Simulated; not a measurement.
**C3H5O (charge +1): single-point calculation**

- system: C3H5O, charge +1, SMILES C[CH+]C=O
- method: RKS r2SCAN-D4/def2-TZVPP

The geometry is a minimum found at another level. The geometry comes from this level: PBE0-D4/def2-TZVP.

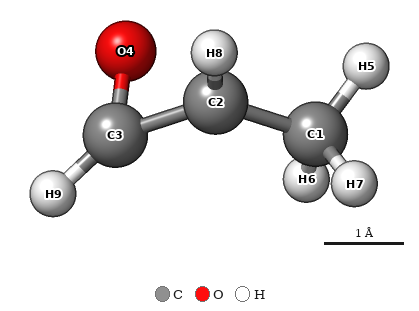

*The input geometry (ball-and-stick view, seen at a tilt; atoms are numbered from 1 in the order of the input).*

Bond lengths as drawn: C–C 1.43 to 1.47 Å, C–H 1.09 to 1.10 Å and C–O 1.22 Å.

### Input file
```yaml
crystal:
  periodic: [false, false, false]
  atoms:
    - {symbol: C, position_ang: [-0.265296, 1.081787, -0.102488]}
    - {symbol: C, position_ang: [0.034094, -0.230097, 0.481571]}
    - {symbol: C, position_ang: [0.543237, -1.334223, -0.271099]}
    - {symbol: O, position_ang: [-0.658264, -1.560062, -0.297992]}
    - {symbol: H, position_ang: [-1.255934, 1.421887, 0.206481]}
    - {symbol: H, position_ang: [-0.162305, 1.110191, -1.186099]}
    - {symbol: H, position_ang: [0.463362, 1.776842, 0.340224]}
    - {symbol: H, position_ang: [-0.085981, -0.403158, 1.548849]}
    - {symbol: H, position_ang: [1.387097, -1.863167, -0.719447]}
basis:
  gaussian: {orbitals: def2-TZVPP}
total_charge: 1
hamiltonian: {xc: r2scan, dispersion: d4}
```

Launch command:
```bash
dft run in.yaml --threads 2 --pin off --events-out ev --progress --plain --max-ram 4352MiB
```

### Output
```
Functional definition: r2SCAN
  name "r2SCAN"
  cite "Furness, Kaplan, Ning, Perdew & Sun, J. Phys. Chem. Lett. 11, 8208 (2020) doi:10.1021/acs.jpclett.0c02405"
  cite "Furness, Kaplan, Ning, Perdew & Sun, J. Phys. Chem. Lett. 11, 9248 (2020) doi:10.1021/acs.jpclett.0c03077"
  parent r2scan
  parameter k0 = 0.174
  parameter k1 = 0.065
  parameter a1 = 4.9479
  exchange = r2scan_x(k0 = k0, k1 = k1, a1 = a1)
  correlation = r2scan_c
986 factors; their error is unknown
mean field evaluation 1: about -5216.4246 eV, gradient 7.7e1 eV
mean field evaluation 2: about -5199.4166 eV, gradient 1.2e2 eV
mean field evaluation 4: about -5228.3701 eV, gradient 7.3e0 eV
mean field evaluation 8: about -5228.5019 eV, gradient 3.1e-1 eV
mean field evaluation 16: about -5228.4696 eV, gradient 1.9e-4 eV
mean field -5228.46964091 eV, -192.1427153194 hartree, gradient 5.8e-5 eV, S^2 0.000000; 0 other end points of the search recorded, 0 dependent functions left out
reference -5228.46965083 eV, -192.1427156839 hartree; 15, 15 occupied and 179, 179 virtual orbitals, 986 factors
Total energy: -5228.49464000 eV, -192.1436340192 hartree
```

### Results in brief

```csv
quantity,value
outcome,converged
total energy,−5228.4946 eV
mean-field energy,−5228.4697 eV
dispersion energy,−0.0250 eV
SCF solution under orbital rotations,stable
hardware,"2 threads of Arm Neoverse V2, 23 GiB of memory available, shared host"
wall time,3.2 s (CPU time 5.9 s)
peak memory,0.2 GiB
```
